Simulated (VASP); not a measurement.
**Run report: ZrB2, core levels calculation (part 1 of 2)**

ZrB2 (P6/mmm, 18 atoms in the cell), computed with Kohn-Sham DFT of a periodic cell, PBEsol, VASP PAW PBE potentials, recommended, no spin polarisation (VASP 6.6.1).

The structure derives from an entry of the Crystallography Open Database.

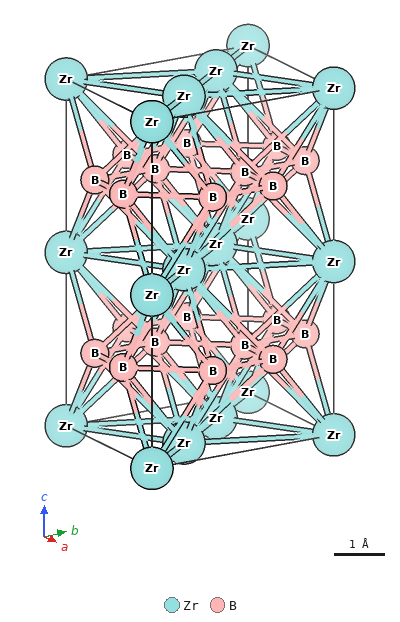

The input geometry (ball-and-stick view of the cell of the calculation, seen slightly off an axis). Near neighbours in the crystal (not all of them lie inside the picture): Zr has 12 B at 2.54 Å and 6 Zr at 3.17 Å; B has 3 B at 1.83 Å and 6 Zr at 2.54 Å.

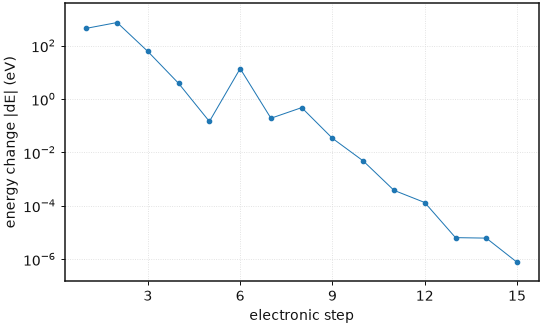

Convergence of the self-consistent field: energy change |dE| against the electronic step. It takes 15 electronic steps. The density is held fixed in the first few steps, and dE rises again when its update begins.

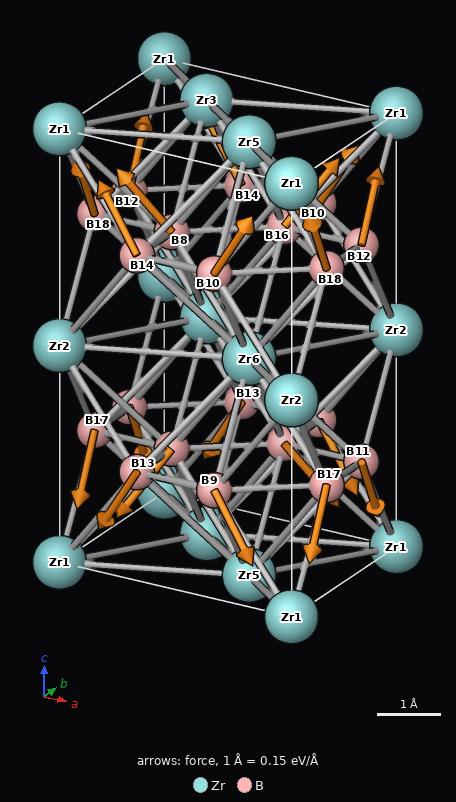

Forces on the atoms as orange arrows (ball-and-stick view of the cell of the calculation, seen slightly off an axis; atoms are numbered from 1 in the order of the input). The largest act on all 12 B atoms (0.22 eV/Å). The geometry is not a stationary point of this energy.

The input that produced these results follows, with the program's output.

INCAR
```
SYSTEM = ZrB2
PREC = Accurate ; ENCUT = 300
EDIFF = 1E-6 ; ISMEAR = 1
SIGMA = 0.1 ; LREAL = .False.
LASPH = .True. ; NELM = 80
ALGO = Normal ; ISIF = 2
LWAVE = .False. ; LCHARG = .False.
GGA = PS ; ICORELEVEL = 2
CLNT = 1 ; CLN = 3
CLL = 2 ; CLZ = 1
NELECT = 109.0 ; KPAR = 4
```

KPOINTS
```
Automatic mesh
0
Gamma
  7 7 5
  0 0 0
```

POSCAR
```
ZrB2
1.0
    4.7550000000      2.7453005300      0.0000000000
   -4.7550000000      2.7453005300      0.0000000000
    0.0000000000      0.0000000000      7.0660000000
Zr Zr B
1 5 12
Direct
    0.0000000000      0.0000000000      0.0000000000
    0.0000000000      0.0000000000      0.5000000000
    0.3333333333      0.6666666667      0.0000000000
    0.3333333333      0.6666666667      0.5000000000
    0.6666666667      0.3333333333      0.0000000000
    0.6666666667      0.3333333333      0.5000000000
    0.3333333333      0.3333333334      0.2500000000
    0.3333333333      0.3333333334      0.7500000000
    0.6666666667      0.0000000000      0.2500000000
    0.6666666667      0.0000000000      0.7500000000
    0.0000000000      0.6666666667      0.2500000000
    0.0000000000      0.6666666667      0.7500000000
    0.3333333333      1.0000000000      0.2500000000
    0.3333333333      1.0000000000      0.7500000000
    0.6666666667      0.6666666666      0.2500000000
    0.6666666667      0.6666666666      0.7500000000
    0.0000000000      0.3333333333      0.2500000000
    0.0000000000      0.3333333333      0.7500000000
```

Command:
```bash
cat potpaw_PBE.64/Zr_sv/POTCAR potpaw_PBE.64/Zr_sv/POTCAR potpaw_PBE.64/B/POTCAR > POTCAR
mpirun -np 4 vasp_std > vasp.out
```

OSZICAR
```
N       E                     dE             d eps       ncg     rms          rms(c)
DAV:   1     0.450182342863E+03    0.45018E+03   -0.41576E+04  3136   0.111E+03
DAV:   2    -0.292551901110E+03   -0.74273E+03   -0.72245E+03  3686   0.354E+02
DAV:   3    -0.353690875120E+03   -0.61139E+02   -0.60401E+02  4720   0.810E+01
DAV:   4    -0.357578552107E+03   -0.38877E+01   -0.38793E+01  4536   0.190E+01
DAV:   5    -0.357723872903E+03   -0.14532E+00   -0.14529E+00  4408   0.316E+00    0.493E+01
DAV:   6    -0.343763232850E+03    0.13961E+02   -0.54217E+01  3638   0.243E+01    0.218E+01
DAV:   7    -0.343571210328E+03    0.19202E+00   -0.11207E+01  4277   0.108E+01    0.917E+00
DAV:   8    -0.343090163016E+03    0.48105E+00   -0.44495E+00  3723   0.695E+00    0.429E+00
DAV:   9    -0.343056202137E+03    0.33961E-01   -0.59889E-01  4196   0.291E+00    0.991E-01
DAV:  10    -0.343051378764E+03    0.48234E-02   -0.50939E-02  4064   0.819E-01    0.334E-01
DAV:  11    -0.343050997342E+03    0.38142E-03   -0.41740E-03  4439   0.281E-01    0.148E-01
DAV:  12    -0.343050864037E+03    0.13330E-03   -0.89236E-04  4304   0.109E-01    0.534E-02
DAV:  13    -0.343050857595E+03    0.64426E-05   -0.13040E-04  4344   0.440E-02    0.225E-02
DAV:  14    -0.343050851415E+03    0.61801E-05   -0.16767E-05  3864   0.163E-02    0.714E-03
DAV:  15    -0.343050850646E+03    0.76897E-06   -0.51158E-06  3592   0.693E-03
   1 F= -.34305085E+03 E0= -.34305018E+03  d E =-.200749E-02
```

Parts of OUTCAR
```
SYSTEM = ZrB2
   PREC = Accurate
   ENCUT = 300
   EDIFF = 1E-6
   ISMEAR = 1
   LREAL = .False.
   LASPH = .True.
   NELM = 80
   ISIF = 2
   GGA = PS
   NELECT = 109.0

 ion  position               nearest neighbor table
   1  0.000  0.000  0.000-   9 2.54  10 2.54  11 2.54  12 2.54  13 2.54  14 2.54  17 2.54  18 2.54
                            15 2.54  16 2.54   7 2.54   8 2.54   3 3.17   5 3.17   5 3.17   3 3.17
   2  0.000  0.000  0.500-   9 2.54  10 2.54  11 2.54  12 2.54  13 2.54  14 2.54  17 2.54  18 2.54
                            15 2.54  16 2.54   7 2.54   8 2.54   4 3.17   6 3.17   6 3.17   4 3.17
   3  0.333  0.667  0.000-  11 2.54  12 2.54  13 2.54  14 2.54   7 2.54   8 2.54   9 2.54  10 2.54
                            17 2.54  18 2.54  15 2.54  16 2.54   1 3.17   5 3.17   5 3.17   1 3.17
   4  0.333  0.667  0.500-  11 2.54  12 2.54  13 2.54  14 2.54   7 2.54   8 2.54   9 2.54  10 2.54
                            17 2.54  18 2.54  15 2.54  16 2.54   2 3.17   6 3.17   6 3.17   2 3.17
   5  0.667  0.333  0.000-   9 2.54  10 2.54  17 2.54  18 2.54  15 2.54  16 2.54  11 2.54  12 2.54
                            13 2.54  14 2.54   7 2.54   8 2.54   1 3.17   3 3.17   3 3.17   1 3.17
   6  0.667  0.333  0.500-   9 2.54  10 2.54  17 2.54  18 2.54  15 2.54  16 2.54  11 2.54  12 2.54
                            13 2.54  14 2.54   7 2.54   8 2.54   2 3.17   4 3.17   4 3.17   2 3.17
   7  0.333  0.333  0.250-  17 1.83  15 1.83  13 1.83   4 2.54   3 2.54   2 2.54   1 2.54   6 2.54
                             5 2.54
   8  0.333  0.333  0.750-  18 1.83  16 1.83  14 1.83   4 2.54   3 2.54   2 2.54   1 2.54   6 2.54
                             5 2.54
   9  0.667  0.000  0.250-  17 1.83  15 1.83  13 1.83   6 2.54   1 2.54   2 2.54   5 2.54   4 2.54
                             3 2.54
  10  0.667  0.000  0.750-  18 1.83  16 1.83  14 1.83   6 2.54   1 2.54   2 2.54   5 2.54   4 2.54
                             3 2.54
  11  0.000  0.667  0.250-  15 1.83  13 1.83  17 1.83   4 2.54   1 2.54   2 2.54   3 2.54   6 2.54
                             5 2.54
  12  0.000  0.667  0.750-  16 1.83  14 1.83  18 1.83   4 2.54   1 2.54   2 2.54   3 2.54   6 2.54
                             5 2.54
  13  0.333  0.000  0.250-  11 1.83   7 1.83   9 1.83   4 2.54   1 2.54   2 2.54   3 2.54   6 2.54
                             5 2.54
  14  0.333  0.000  0.750-  12 1.83   8 1.83  10 1.83   4 2.54   1 2.54   2 2.54   3 2.54   6 2.54
                             5 2.54
  15  0.667  0.667  0.250-  11 1.83   7 1.83   9 1.83   6 2.54   5 2.54   2 2.54   1 2.54   4 2.54
                             3 2.54
  16  0.667  0.667  0.750-  12 1.83   8 1.83  10 1.83   6 2.54   5 2.54   2 2.54   1 2.54   4 2.54
                             3 2.54
  17  0.000  0.333  0.250-   7 1.83   9 1.83  11 1.83   6 2.54   1 2.54   2 2.54   5 2.54   4 2.54
                             3 2.54
  18  0.000  0.333  0.750-   8 1.83  10 1.83  12 1.83   6 2.54   1 2.54   2 2.54   5 2.54   4 2.54
                             3 2.54

  LATTYP: Found a hexagonal cell.
 ALAT       =     5.4906010600
 C/A-ratio  =     1.2869264991

  Lattice vectors:

 A1 = (   4.7550000000,   2.7453005300,   0.0000000000)
 A2 = (  -4.7550000000,   2.7453005300,   0.0000000000)
 A3 = (   0.0000000000,   0.0000000000,   7.0660000000)

Analysis of symmetry for initial positions (statically):
=====================================================================
 Subroutine PRICEL returns:
 Original cell was already a primitive cell.

 Routine SETGRP: Setting up the symmetry group for a
 hexagonal supercell.

 Subroutine GETGRP returns: Found 24 space group operations
 (whereof 24 operations were pure point group operations)
 out of a pool of 24 trial point group operations.

The static configuration has the point symmetry D_6h.

Analysis of symmetry for dynamics (positions and initial velocities):
=====================================================================
 Subroutine PRICEL returns:
 Original cell was already a primitive cell.

 Routine SETGRP: Setting up the symmetry group for a
 hexagonal supercell.

 Subroutine GETGRP returns: Found 24 space group operations
 (whereof 24 operations were pure point group operations)
 out of a pool of 24 trial point group operations.

The dynamic configuration has the point symmetry D_6h.

 Subroutine INISYM returns: Found 24 space group operations
 (whereof 24 operations are pure point group operations),
 and found     1 'primitive' translations

----------------------------------------------------------------------------------------

                                     Primitive cell

  volume of cell :     184.4778

  direct lattice vectors                    reciprocal lattice vectors
     4.755000000  2.745300530  0.000000000     0.105152471  0.182129422  0.000000000
    -4.755000000  2.745300530  0.000000000    -0.105152471  0.182129422  0.000000000
     0.000000000  0.000000000  7.066000000     0.000000000  0.000000000  0.141522785

  length of vectors
     5.490601060  5.490601060  7.066000000     0.210304942  0.210304942  0.141522785

  position of ions in fractional coordinates (direct lattice)
     0.000000000  0.000000000  0.000000000
     0.000000000  0.000000000  0.500000000
     0.333333333  0.666666667  0.000000000
     0.333333333  0.666666667  0.500000000
     0.666666667  0.333333333  0.000000000
     0.666666667  0.333333333  0.500000000
     0.333333333  0.333333333  0.250000000
     0.333333333  0.333333333  0.750000000
     0.666666667  0.000000000  0.250000000
     0.666666667  0.000000000  0.750000000
     0.000000000  0.666666667  0.250000000
     0.000000000  0.666666667  0.750000000
     0.333333333  0.000000000  0.250000000
     0.333333333  0.000000000  0.750000000
     0.666666667  0.666666667  0.250000000
     0.666666667  0.666666667  0.750000000
     0.000000000  0.333333333  0.250000000
     0.000000000  0.333333333  0.750000000

  ion indices of the primitive-cell ions
   primitive index   ion index
                 1           1
                 2           2
                 3           3
                 4           4
                 5           5
                 6           6
                 7           7
                 8           8
                 9           9
                10          10
                11          11
                12          12
                13          13
                14          14
                15          15
                16          16
                17          17
                18          18

----------------------------------------------------------------------------------------

 KPOINTS: Automatic mesh

Automatic generation of k-mesh.
 Grid dimensions read from file:
 generate k-points for:    7    7    5

 Generating k-lattice:

  Cartesian coordinates                     Fractional coordinates (reciprocal lattice)
     0.015021782  0.026018489  0.000000000     0.142857143  0.000000000  0.000000000
    -0.015021782  0.026018489  0.000000000     0.000000000  0.142857143  0.000000000
     0.000000000  0.000000000  0.028304557     0.000000000  0.000000000  0.200000000

  Length of vectors
     0.030043563  0.030043563  0.028304557

  Shift w.r.t. Gamma in fractional coordinates (k-lattice)
     0.000000000  0.000000000  0.000000000

 Subroutine IBZKPT returns following result:
 ===========================================

 Found     24 irreducible k-points:

 Following reciprocal coordinates:
            Coordinates               Weight
  0.000000  0.000000  0.000000      1.000000
  0.142857  0.000000  0.000000      6.000000
  0.285714  0.000000  0.000000      6.000000
  0.428571  0.000000  0.000000      6.000000
  0.142857  0.142857  0.000000      6.000000
  0.285714  0.142857  0.000000     12.000000
  0.428571  0.142857  0.000000      6.000000
  0.285714  0.285714  0.000000      6.000000
  0.000000  0.000000  0.200000      2.000000
  0.142857  0.000000  0.200000     12.000000
  0.285714  0.000000  0.200000     12.000000
  0.428571  0.000000  0.200000     12.000000
  0.142857  0.142857  0.200000     12.000000
  0.285714  0.142857  0.200000     24.000000
  0.428571  0.142857  0.200000     12.000000
  0.285714  0.285714  0.200000     12.000000
  0.000000  0.000000  0.400000      2.000000
  0.142857  0.000000  0.400000     12.000000
  0.285714  0.000000  0.400000     12.000000
  0.428571  0.000000  0.400000     12.000000
  0.142857  0.142857  0.400000     12.000000
  0.285714  0.142857  0.400000     24.000000
  0.428571  0.142857  0.400000     12.000000
  0.285714  0.285714  0.400000     12.000000
   k-points           NKPTS =     24   k-points in BZ     NKDIM =     24   number of bands    NBANDS=     65
   number of dos      NEDOS =    301   number of ions     NIONS =     18
   total plane-waves  NPLWV =  40960
   dimension x,y,z NGX =    32 NGY =   32 NGZ =   40
   dimension x,y,z NGXF=    64 NGYF=   64 NGZF=   80
   ions per type =               1   5  12
   NGX,Y,Z   is equivalent  to a cutoff of   9.69,  9.69,  9.41 a.u.
   NGXF,Y,Z  is equivalent  to a cutoff of  19.38, 19.38, 18.82 a.u.
 SYSTEM =  ZrB2
   PREC   = accura    normal or accurate (medium, high low for compatibility)
   ISTART =      0    job   : 0-new  1-cont  2-samecut
   ICHARG =      2    charge: 1-file 2-atom 10-const
   ISPIN  =      1    spin polarized calculation?
   LNONCOLLINEAR =      F non collinear calculations
   LSORBIT =      F    spin-orbit coupling
   LASPH  =      T    aspherical Exc in radial PAW
   ENCUT  =  300.0 eV  22.05 Ry    4.70 a.u.   7.75  7.75  9.98*2*pi/ulx,y,z
   NELM   =     80;   NELMIN=  2; NELMDL= -5     # of ELM steps
   EDIFF  = 0.1E-05   stopping-criterion for ELM
   LREAL  =      F    real-space projection
   EDIFFG = 0.1E-04   stopping-criterion for IOM
   NSW    =      0    number of steps for IOM
   IBRION =     -1    ionic relax: 0-MD 1-quasi-New 2-CG
   NFREE  =      0    steps in history (QN), initial steepest desc. (CG)
   ISIF   =      2    stress and relaxation
   ISYM   =      2    0-nonsym 1-usesym 2-fastsym
   POTIM  = 0.5000    time-step for ionic-motion
   TEBEG  =    0.0;   TEEND  =   0.0 temperature during run
   PSTRESS=    0.0 pullay stress
   NELECT =     109.0000    total number of electrons
   NUPDOWN=      -1.0000    fix difference up-down
   EMIN   =  10.00;   EMAX   =-10.00  energy-range for DOS
   EFERMI =   0.00;   METHOD = LEGACY
   ISMEAR =     1;   SIGMA  =   0.10  broadening in eV -4-tet -1-fermi 0-gaus
   EFERMI_NEDOS =   21; number of points for ismear=-14 and -15
   IALGO  =     38    algorithm
   IMIX   =      4    mixing-type and parameters
     AMIX     =   0.40;   BMIX     =  1.00
     AMIX_MAG =   1.60;   BMIX_MAG =  1.00
  volume/ion in A,a.u.               =      10.25        69.16
  Fermi-wavevector in a.u.,A,eV,Ry     =   1.373733  2.595979 25.676129  1.887142
  Thomas-Fermi vector in A             =   2.499223
   LORBIT       =      0    0 simple, 1 ext, 2 COOP (PROOUT), +10 PAW based schemes
   GGA     = PS    functional components
   LHFCALC =     F    Hartree Fock is set to
   AEXX    =    0.0000 exact exchange contribution
   IVDW    =     0    specifies the selected vdW correction
   LEPSILON=     F    determine dielectric tensor
   LRPA    =     F    only Hartree local field effects (RPA)
 non-spin polarized calculation
 Methfessel and Paxton  Order N= 1 SIGMA  =   0.10
  energy-cutoff  :      300.00
  volume of cell :      184.48
 maximum number of plane-waves:      2209
 NGX is ok and might be reduce to    32
   NGX = 15   NGY = 15   NGZ = 19

 number of electron     109.0000002 magnetization

 Free energy of the ion-electron system (eV)
  ---------------------------------------------------
  ext. energy  EPLUGINS =         0.00000000
  ---------------------------------------------------
  free energy    TOTEN  =      -343.05085065 eV

  energy without entropy =     -343.04884316  energy(sigma->0) =     -343.05018148

 the core state eigenenergies are
   1-  1s -17847.5207  2s  -2493.3471  2p  -2226.3809  3s   -413.1146  3p   -325.8700
       3d   -184.0206
   2-  1s -17805.6020  2s  -2452.8566  2p  -2185.3603  3s   -388.1516  3p   -301.0351
       3d   -158.1385
   3-  1s -17805.5786  2s  -2452.8309  2p  -2185.3347  3s   -388.1253  3p   -301.0088
       3d   -158.1122
   4-  1s -17805.4493  2s  -2452.6973  2p  -2185.2014  3s   -387.9971  3p   -300.8806
       3d   -157.9833
   5-  1s -17805.5786  2s  -2452.8309  2p  -2185.3347  3s   -388.1253  3p   -301.0088
       3d   -158.1122
   6-  1s -17805.4493  2s  -2452.6973  2p  -2185.2014  3s   -387.9971  3p   -300.8806
       3d   -157.9833
   7-  1s   -163.1747
   8-  1s   -163.1747
   9-  1s   -163.1747
  10-  1s   -163.1747
  11-  1s   -163.1747
  12-  1s   -163.1747
  13-  1s   -163.1747
  14-  1s   -163.1747
  15-  1s   -163.1747
  16-  1s   -163.1747
  17-  1s   -163.1747
  18-  1s   -163.1747

 E-fermi :  10.7184     XC(G=0): -12.5568     alpha+bet :-19.4620

 val. band max:       10.7085370180   @ k =   0.4286   0.1429   0.4000
 cond. band min:      10.7393576316   @ k =   0.2857   0.1429   0.2000
 fundamental gap:      0.0308206135
 Fermi energy:        10.7184264341
```

The VASP run behind this (18 atoms in its input) needed 34 s of wall time on 4 MPI ranks of Intel Xeon 6975P-C (Granite Rapids). The host was shared with other jobs, which can slow a run.
